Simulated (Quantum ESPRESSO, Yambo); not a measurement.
# ZnSe (Stilleite): Bethe-Salpeter spectra with Yambo, part 3 of 3

Wanted: excitons and ε₂ of ZnSe (Stilleite), with cost.

Quantum ESPRESSO 7.5 and Yambo 5.3.0; PBE and many-body steps on it, plane waves. Known limits of the many-body steps: not at the basis limit; no spin-orbit coupling in some runs; coarse k mesh; bindings not settled in the k mesh.

So far. Step 7 (Excitons): The lowest state lies at 1.722 eV, 0.194 eV under the direct gap. Step 8 (Empty states on the mesh, 6×6×6 mesh, 64 bands): On this mesh the gap is 1.167 eV.

**10. k mesh (6×6×6)**

This step: Bethe-Salpeter equation on PBE with a scissors shift with spin-orbit coupling, plane waves, norm-conserving pseudopotentials.

bse5.in

```
optics
bss
bse
em1s
dipoles
rim_cut
RandQpts= 1000000
RandGvec= 1 RL
Chimod= "HARTREE"
BSKmod= "SEX"
BSEmod= "resonant"
BSSmod= "d"
BSENGexx= 20 Ry
BSENGBlk= 4 Ry
% BSEQptR
 1 | 1 |
%
% BSEBands
 41 | 46 |
%
% BEnRange
 0 | 4 | eV
%
% BDmRange
 0.1 | 0.1 | eV
%
BEnSteps= 81
% BLongDir
 1 | 0 | 0 |
%
% BndsRnXs
 27 | 64 |
%
NGsBlkXs= 4 Ry
% LongDrXs
 1 | 1 | 1 |
%
% KfnQP_E
 0.749 | 1.0 | 1.0 |
%
WRbsWF
FFTGvecs= 47 Ry
```

Command:

```sh
$ OMP_NUM_THREADS=2 mpirun -n 4 yambo -F bse5.in -J bse5 -C bse5 > bse5.log
```

Output:

```text
 Yambo, version 5.3.0

 [02] CORE Variables Setup
 =========================

  [... cell, symmetries and grids as in the set-up ...]

  [02.05] Energies & Occupations
  ==============================

  [X] === General ===
  [X] Electronic Temperature                        :  0.000000  0.000000 [eV K]
  [X] Bosonic    Temperature                        :  0.000000  0.000000 [eV K]
  [X] Finite Temperature mode                       : no
  [X] El. density                                   :  0.96675E+24 [cm-3]
  [X] Fermi Level                                   :  8.910218 [eV]

  [X] === Gaps and Widths ===
  [X] Conduction Band Min                           :  1.166895 [eV]
  [X] Valence Band Max                              :  0.000000 [eV]
  [X] Filled Bands                                  :   44
  [X] Empty Bands                                   :   45   64
  [X] Direct Gap                                    :  1.166895 [eV]
  [X] Direct Gap localized at k                     :  1
  [X] Indirect Gap                                  :  1.166895 [eV]
  [X] Indirect Gap between kpts                     :  1  1
  [X] Last valence band width                       :  2.636154 [eV]
  [X] 1st conduction band width                     :  3.438107 [eV]

 [03] Transferred momenta grid and indexing
 ==========================================

 [BZ sampling] Q-grid is User defined and/or read from the database

 IBZ Q-points                                      :  16
 BZ  Q-points                                      :  216

 K/Q-points units:
 rlu = crystal or reduced units; cc = cartesian coordinates; iku = interal k-units

 Q [ 1]         [rlu]:  0.000000  0.000000  0.000000
 Q [ 2]         [rlu]:  0.34523E-17  0.34523E-17  0.16667
[...]
Global Gauge                                     : length
  X matrix size                                    :   59
  X band range                                     :   27   64
  X e/h energy range                               : -1.000000 -1.000000 [eV]
  X Time ordering                                  : T
  X Hxc Kernel                                     : HARTREE
  X Drude frequency                                :  0.000000  0.000000
  X poles                                          :  100.0000 [o/o]
  RL vectors in the sum                            :  1759
  [r,Vnl] included                                 : yes
  Field direction                                  :  0.577350E-5  0.577350E-5  0.577350E-5
  BZ energy Double Grid                            : no
  BZ energy DbGd points                            : 0
  BZ Q point size factor                           : -1.000000
  X Optical Averaged directions                    : none

 [08] Bethe Salpeter Equation driver
 ===================================

  [08.01] Bethe Salpeter Equation @q1
  ===================================

   [08.01.01] Transition pre-analysis @q1
   ======================================

   [08.01.02] Transition Groups build-up @q1
   =========================================

   [BSK] Transition groups (total):   32
   [BSK] Size (resonant):  1728
   [BSK]         (total):  1728
   [BSK] N. of matrices :  1

   [08.01.03] Loading Dipoles @q1
   ==============================

   [08.01.04] Independent Particles properties @q1
   ===============================================

   ==========================================================

   [BSE] Exchange components :   531
   [BSE] Correlation components :   59  259

    [08.01.05.01] Screened interaction header I/O
    =============================================

    [08.01.05.02] Main kernel loop
    ==============================

    [08.01.05.03] Wave-Function Phases
    ==================================

    [BSE] WF phases found       :  34.54861 [o/o]

   [08.01.06] BSE solver(s) @q1
   ============================

   [08.01.07] Diago Solver @q1
   ===========================

 [11] Game Over & Game summary
```

Numbers from this step:

```
transitions in the window                                      : 1728
direct gap of the transition levels                            : 1.916 eV
lowest state                                                   : 1.718 eV
first strong exciton (over a fiftieth of the strongest listed) : 1.722 eV
binding of the lowest state below the direct gap               : 0.1977 eV
Coulomb term of one mesh cell                                  : 0.2225 eV
```

The binding is 0.89 times the screened Coulomb term of one mesh cell (0.22 eV), so it is not shown settled.

The lowest state lies at 1.718 eV, 0.198 eV under the direct gap.

The ε₂ has structure finer than the step of the table below, so its rows give means over 0.2 eV, whole bins alone (the curve runs from 0 to 4 eV). Peaks (eV: height): BSE 1.70: 10.5, 3.20: 13.3, 3.40: 11.8, 3.75: 12.8, 3.95: 11.9; no electron-hole interaction 1.90: 8.87, 3.45: 7.93, 3.65: 7.26.

Field along x; broadening 0.1 eV; transition window only. Limits: finite bands, cutoff and mesh; exciton not shown settled in the k mesh. Table of ε₂ by photon energy; means over each step:

| photon energy (eV) | BSE | no electron-hole interaction |
| --- | --- | --- |
| 0.2 | 0.104 | 0.0737 |
| 0.4 | 0.126 | 0.0866 |
| 0.6 | 0.158 | 0.104 |
| 0.8 | 0.209 | 0.131 |
| 1.0 | 0.301 | 0.172 |
| 1.2 | 0.507 | 0.249 |
| 1.4 | 1.17 | 0.422 |
| 1.6 | 5.23 | 0.994 |
| 1.8 | 7.05 | 4.52 |
| 2.0 | 1.63 | 5.61 |
| 2.2 | 0.786 | 1.27 |
| 2.4 | 0.669 | 0.596 |
| 2.6 | 0.811 | 0.476 |
| 2.8 | 1.36 | 0.527 |
| 3.0 | 3.95 | 0.774 |
| 3.2 | 11.2 | 1.77 |
| 3.4 | 10.6 | 6.15 |
| 3.6 | 8.16 | 6.49 |
| 3.8 | 11.1 | 5.38 |

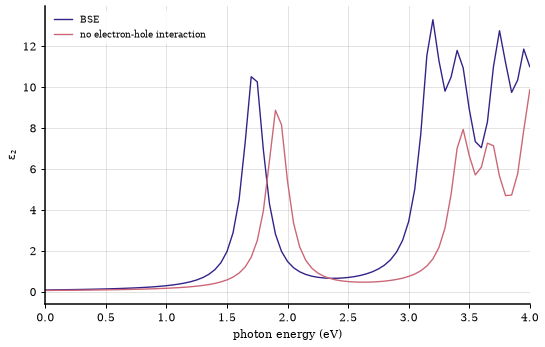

ε₂ against photon energy.

The window of bands is narrower than in the first exciton run, so this row is not like for like with it.

**11. Empty states on the mesh, 8×8×8 mesh, 64 bands**

This step: Quantum ESPRESSO 7.5; DFT, PBE with spin-orbit coupling, plane waves, norm-conserving pseudopotentials.

pw.in

```
&control
  calculation = 'nscf'
  prefix = 'x'
  outdir = 'o'
  pseudo_dir = 'pseudo'
/
&system
  ibrav = 0
  nat = 2
  ntyp = 2
  ecutwfc = 104.0
  nbnd = 64
  force_symmorphic = .true.
  noncolin = .true.
  lspinorb = .true.
/
&electrons
  conv_thr = 1e-9
  electron_maxstep = 80
  diago_full_acc = .true.
  diago_thr_init = 5e-6
/
ATOMIC_SPECIES
  Zn 65.38 Zn.upf
  Se 78.971 Se.upf
CELL_PARAMETERS angstrom
  -0.0000000000 2.8338000000 2.8338000000
  2.8338000000 -0.0000000000 2.8338000000
  2.8338000000 2.8338000000 0.0000000000
ATOMIC_POSITIONS crystal
  Zn 0.0000000000 0.0000000000 0.0000000000
  Se 0.2500000000 0.2500000000 0.2500000000
K_POINTS automatic
  8 8 8 0 0 0
```

Command:

```sh
$ OMP_NUM_THREADS=1 mpirun -n 8 pw.x -nk 4 -in pw.in > pw.out
```

Output:

```text
[banner, memory and clock lines left out]
Program PWSCF v.7.5 starts

     Atomic positions and unit cell read from directory:
     o/x.save/

     Message from routine setup:
     using ibrav=0 with symmetry is DISCOURAGED, use correct ibrav instead

     bravais-lattice index     =            0
     lattice parameter (alat)  =       7.5733  a.u.
     unit-cell volume          =     307.1384 (a.u.)^3
     number of atoms/cell      =            2
     number of atomic types    =            2
     number of electrons       =        44.00
[...]
k = 0.1768 0.1768-0.1768 (  5492 PWs)   bands (ev):

  -198.3538-198.3538-141.8272-141.8272-135.9557-135.9557-135.9557-135.9557
  -116.4246-116.4246 -72.6620 -72.6620 -69.5972 -69.5972 -69.5972 -69.5972
[...]
15.2738  15.2761  15.3569  15.3569  19.2340  19.2340  19.2455  19.2551
    19.5093  19.5093  22.7719  22.7719  25.8386  25.8386  25.8606  25.8641

          k = 0.2652 0.2652-0.2652 (  5516 PWs)   bands (ev):

     [... further k-points ...]

     highest occupied, lowest unoccupied level (ev):     8.9102   10.0771

     XML data file, pseudopotentials, collected wavefunctions
```

Wall time 16 s (8 MPI ranks); peak memory 0.66 GiB; 2.1 min of CPU time.

Numbers from this step:

```yaml
gap: 1.167 eV
k_of_the_valence_top: 0, 0, 0
k_of_the_conduction_bottom: 0, 0, 0
least_direct_gap: 1.167 eV
k_points_computed: 29
lowest_point_of_the_top_converged_band_above_the_valence_top: 12.95 eV
```

On this mesh the gap is 1.167 eV.

**12. Conversion and set-up**

This step: Yambo 5.3.0; conversion and set-up on PBE with spin-orbit coupling, plane waves, norm-conserving pseudopotentials.

Command:

```sh
$ (cd o/x.save; p2y > p2y.log; mv SAVE ../..); yambo > setup.log
```

Output:

```text
 Yambo, version 5.3.0

 [02] CORE Variables Setup
 =========================

  [02.01] Unit cells
  ==================

  Cell kind             :  FCC
  Atoms in the cell     :  Zn  Se
  number of Zn atoms    :  1
  number of Se atoms    :  1

  List of atomic masses
  Mass of Zn    :  65.38000
  Mass of Se    :  78.97100

  List of atomic coordinates    : [cc]
  Zn1       :  0.000000  0.000000  0.000000  order 1
  Se1       :  2.677553  2.677553  2.677553  order 2

  Alat factors          :  5.355106  5.355106  5.355106 [a.u.]
  Direct lattice volume :  307.1384 [a.u.]
[...]
Q [ 1]         [rlu]:  0.000000  0.000000  0.000000
 Q [ 2]         [rlu]:  0.16821E-17  0.16821E-17  0.12500
 Q [ 3]         [rlu]:  0.33641E-17  0.33641E-17  0.25000
[...]
Q [ 8]         [rlu]: -0.10514E-16  0.12500      0.37500
 Q [ 9]         [rlu]: -0.14510E-16  0.12500      0.50000
 Q [10]         [rlu]: -0.67283E-17  0.12500     -0.37500
     [... 17 further rows ...]
 Q [28]         [rlu]:  0.125000 -0.500000 -0.375000
 Q [29]         [rlu]:  0.250000 -0.500000 -0.250000

  [03.01] X indexes
  =================

   [03.01.01] Sigma indexes
   ========================

 [06] Game Over & Game summary
```

**13. k mesh (8×8×8)**

This step: Bethe-Salpeter equation on PBE with a scissors shift with spin-orbit coupling, plane waves, norm-conserving pseudopotentials.

bse7.in is the same as bse5.in of step 10.

Command:

```sh
$ OMP_NUM_THREADS=2 mpirun -n 4 yambo -F bse7.in -J bse7 -C bse7 > bse7.log
```

Output:

```text
 Yambo, version 5.3.0

 [02] CORE Variables Setup
 =========================

  [... cell, symmetries and grids as in the set-up ...]

  [02.05] Energies & Occupations
  ==============================

  [X] === General ===
  [X] Electronic Temperature                        :  0.000000  0.000000 [eV K]
  [X] Bosonic    Temperature                        :  0.000000  0.000000 [eV K]
  [X] Finite Temperature mode                       : no
  [X] El. density                                   :  0.96675E+24 [cm-3]
  [X] Fermi Level                                   :  8.910218 [eV]

  [X] === Gaps and Widths ===
  [X] Conduction Band Min                           :  1.166895 [eV]
  [X] Valence Band Max                              :  0.000000 [eV]
  [X] Filled Bands                                  :   44
  [X] Empty Bands                                   :   45   64
  [X] Direct Gap                                    :  1.166895 [eV]
  [X] Direct Gap localized at k                     :  1
  [X] Indirect Gap                                  :  1.166895 [eV]
  [X] Indirect Gap between kpts                     :  1  1
  [X] Last valence band width                       :  2.753962 [eV]
  [X] 1st conduction band width                     :  4.094379 [eV]

 [03] Transferred momenta grid and indexing
 ==========================================

 [BZ sampling] Q-grid is User defined and/or read from the database

 IBZ Q-points                                      :  29
 BZ  Q-points                                      :   512

 K/Q-points units:
 rlu = crystal or reduced units; cc = cartesian coordinates; iku = interal k-units

 Q [ 1]         [rlu]:  0.000000  0.000000  0.000000
 Q [ 2]         [rlu]:  0.16821E-17  0.16821E-17  0.12500
[...]
X matrix size                                    :   59
  X band range                                     :   27   64
  X e/h energy range                               : -1.000000 -1.000000 [eV]
  X Time ordering                                  : T
  X Hxc Kernel                                     : HARTREE
  X Drude frequency                                :  0.000000  0.000000
  X poles                                          :  100.0000 [o/o]
  RL vectors in the sum                            :  1759
  [r,Vnl] included                                 : yes
  Field direction                                  :  0.577350E-5  0.577350E-5  0.577350E-5
  BZ energy Double Grid                            : no
  BZ energy DbGd points                            : 0
  BZ Q point size factor                           : -1.000000
  X Optical Averaged directions                    : none

 [08] Bethe Salpeter Equation driver
 ===================================

  [08.01] Bethe Salpeter Equation @q1
  ===================================

   [08.01.01] Transition pre-analysis @q1
   ======================================

   [08.01.02] Transition Groups build-up @q1
   =========================================

   [BSK] Transition groups (total):   58
   [BSK] Size (resonant):   4096
   [BSK]         (total):   4096
   [BSK] N. of matrices :  1

   [08.01.03] Loading Dipoles @q1
   ==============================

   [08.01.04] Independent Particles properties @q1
   ===============================================

   ==========================================================

   [BSE] Exchange components :   531
   [BSE] Correlation components :    59   331

    [08.01.05.01] Screened interaction header I/O
    =============================================

    [08.01.05.02] Main kernel loop
    ==============================

    [08.01.05.03] Wave-Function Phases
    ==================================

    [BSE] WF phases found       :  43.84579 [o/o]

   [08.01.06] BSE solver(s) @q1
   ============================

   [08.01.07] Diago Solver @q1
   ===========================

 [11] Game Over & Game summary
```

Numbers from this step:

* transitions in the window: 4096
* direct gap of the transition levels: 1.916 eV
* lowest state: 1.744 eV
* first strong exciton (over a fiftieth of the strongest listed): 1.746 eV
* binding of the lowest state below the direct gap: 0.1717 eV
* Coulomb term of one mesh cell: 0.1943 eV

The binding is 0.88 times the screened Coulomb term of one mesh cell (0.19 eV), so it is not shown settled.

The lowest state lies at 1.744 eV, 0.172 eV under the direct gap.

The window of bands is narrower than in the first exciton run, so this row is not like for like with it.

**14. Spectrum in a wider window**

bse8.in

```
optics
bss
bse
em1s
dipoles
rim_cut
RandQpts= 1000000
RandGvec= 1 RL
Chimod= "HARTREE"
BSKmod= "SEX"
BSEmod= "resonant"
BSSmod= "h"
BSENGexx= 20 Ry
BSENGBlk= 4 Ry
% BSEQptR
 1 | 1 |
%
% BSEBands
 39 | 48 |
%
% BEnRange
 0 | 7 | eV
%
% BDmRange
 0.1 | 0.1 | eV
%
BEnSteps= 141
% BLongDir
 1 | 0 | 0 |
%
% BndsRnXs
 27 | 64 |
%
NGsBlkXs= 4 Ry
% LongDrXs
 1 | 1 | 1 |
%
% KfnQP_E
 0.749 | 1.0 | 1.0 |
%
BSHayTrs= -0.02
FFTGvecs= 47 Ry
```

Command:

```sh
$ OMP_NUM_THREADS=2 mpirun -n 4 yambo -F bse8.in -J bse8,bse7_W -C bse8 > bse8.log
```

Output:

```text
 Yambo, version 5.3.0

 [02] CORE Variables Setup
 =========================

  [... cell, symmetries and grids as in the set-up ...]

  [02.05] Energies & Occupations
  ==============================

  [X] === General ===
  [X] Electronic Temperature                        :  0.000000  0.000000 [eV K]
  [X] Bosonic    Temperature                        :  0.000000  0.000000 [eV K]
  [X] Finite Temperature mode                       : no
  [X] El. density                                   :  0.96675E+24 [cm-3]
[...]
============================

   [08.01.07] Haydock Solver in the optics basis @q1 using the hermitian scheme
   ============================================================================

   Accuracy (requested)      : -0.020000 [o/o]

   [WARNING] [EPS_extend] Possible inaccuracy in the EPS prolungation

   [WARNING] [EPS_extend] Possible inaccuracy in the EPS prolungation

   [WARNING] [EPS_extend] Possible inaccuracy in the EPS prolungation

[...]
[WARNING] [EPS_extend] Possible inaccuracy in the EPS prolungation

   [WARNING] [EPS_extend] Possible inaccuracy in the EPS prolungation
   Iterations                :  111

 [11] Game Over & Game summary
```

This step gave:

- transitions in the window: 12288
- direct gap of the transition levels: 1.916 eV

**15. The runs together**

| run | mesh | transitions | broadening (eV) | direct gap (eV) | lowest state (eV) | binding (eV) | mesh cell's term (eV) | tallest peak (eV) | height |
| --- | --- | --- | --- | --- | --- | --- | --- | --- | --- |
| excitons | 4×4×4 | 768 | 0.1 | 1.916 | 1.722 | 0.194 | 0.208 | 1.75 | 35.2 |
| k mesh (6×6×6) | 6×6×6 | 1728 | 0.1 | 1.916 | 1.718 | 0.198 | 0.222 | 3.20 | 13.3 |
| k mesh (8×8×8) | 8×8×8 | 4096 | 0.1 | 1.916 | 1.744 | 0.172 | 0.194 | 3.80 | 14.1 |
| spectrum in a wider window | 8×8×8 | 12288 | 0.1 | 1.916 | - | - | - | 5.60 | 16.8 |

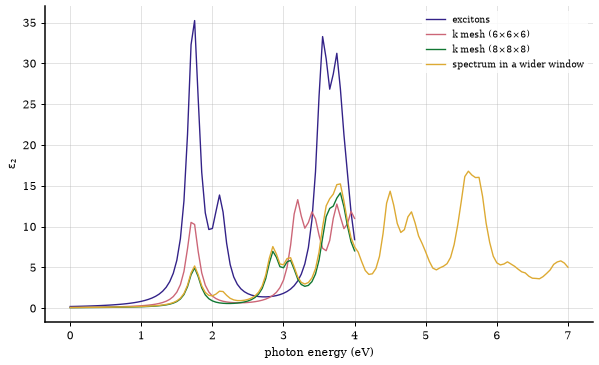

The spectra of the runs.

**16. What came out**

```yaml
excitons: lowest state 1.722 eV (not settled in the k mesh)
k_mesh_6x6x6: lowest state 1.718 eV (not settled in the k mesh)
k_mesh_8x8x8: lowest state 1.744 eV (not settled in the k mesh)
spectrum_in_a_wider_window: tallest peak 5.6 eV
```

In words: On the 4×4×4 mesh the lowest exciton lies at 1.722 eV, 0.194 eV below the direct gap; one cell of the mesh carries a screened Coulomb term of 0.21 eV, so this binding is not shown settled. That state is dark or weak; the first strong one lies at 1.734 eV. Bindings below are those of the lowest state. Between the two densest meshes the binding falls by 0.93 of the fall in the mesh cell's term (the screened Coulomb energy of a charge repeated on the supercell that the mesh stands for). The binding is still 0.9 times that term, so the mesh does not resolve the exciton and no limit can be drawn. k mesh (6×6×6), against «excitons (4×4×4)»: the lowest state stays within 0.01 eV (keys changed: BSEBands, the mesh and the band window). k mesh (8×8×8), against «k mesh (6×6×6)»: the lowest state moves by +0.026 eV. Spectrum in a wider window, against «k mesh (8×8×8)»: the tallest peak goes from 3.80 eV to 5.60 eV (keys changed: BSEBands, BSSmod, BSHayTrs, BEnRange, BEnSteps and the band window). Lines within a few meV of each other can be one level split by numerical noise, or distinct levels. Screening is static and electronic alone, and only transitions inside the band window count. The 4×4×4 mesh is coarse for this cell, which bears on the long-range parts of exchange and screening.

[Paths, hosts, dates, memory and timing lines, banners, echoed tables and standing remarks are left out of the program output.]

[Logs are printed without paths, hosts, clocks, repeated set-up lines and the standing remarks that a program may print on its own settings, such as how far it seeks lower states.]

[Runs of the session that timed out or met a known fault of the program may be left out.]

[Hosts, paths, dates, database ids (printed as entryN), source tags and the programs' standing remarks are cut or masked in the printed files.]
